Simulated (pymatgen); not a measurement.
# Sr₂TiMnO₆: X-ray and neutron lines compared

Sr₂TiMnO₆ (space group Pm3̄m, No. 221), a = 7.833 Å (computed by DFT). The two patterns below are simulations from the same structure, for X-rays of 0.1173 Å and neutrons of 1.494 Å (without magnetic scattering). The axis Q = 4π sin θ/λ doesn’t depend on the wavelength, so lines of the same planes stand at the same place.

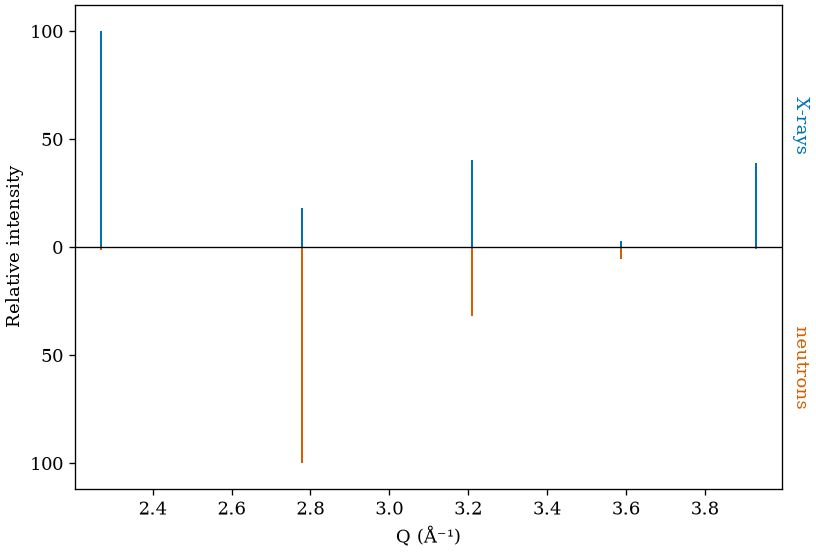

In the range that both cover, (220) (d = 2.769 Å) is the strongest line with X-rays and (222) (d = 2.261 Å) with neutrons. (222) goes from 18 % with X-rays to 100 % with neutrons. (220) goes from 100 % with X-rays to 2 % with neutrons. X-rays scatter from electrons, so Sr with 38 of them outweighs O with 8, and the atoms' scattering falls off towards high Q. Neutrons scatter from nuclei, without such a fall-off, and with scattering lengths that have nothing to do with the number of electrons: 7.0 fm for Sr, −3.7 fm for Mn, −3.4 fm for Ti and 5.8 fm for O. The negative sign of Mn and Ti means a phase opposite to that of the other nuclei. The X-ray pattern was computed with B factors of 1.1 to 1.7 Å², the neutron pattern with the atoms at rest. Both patterns are scaled to their strongest line in the range shown; lines under about 1 % are missing. The run says nothing on whether this crystal structure is the stable one.

Run times and hardware (pymatgen, Sr2TiMnO6), all on 1 thread of Arm Neoverse N1, shared host:

| run | wall time |
| --- | --- |
| X-ray powder pattern | 2.8 s |
| neutron powder pattern | 2.8 s |
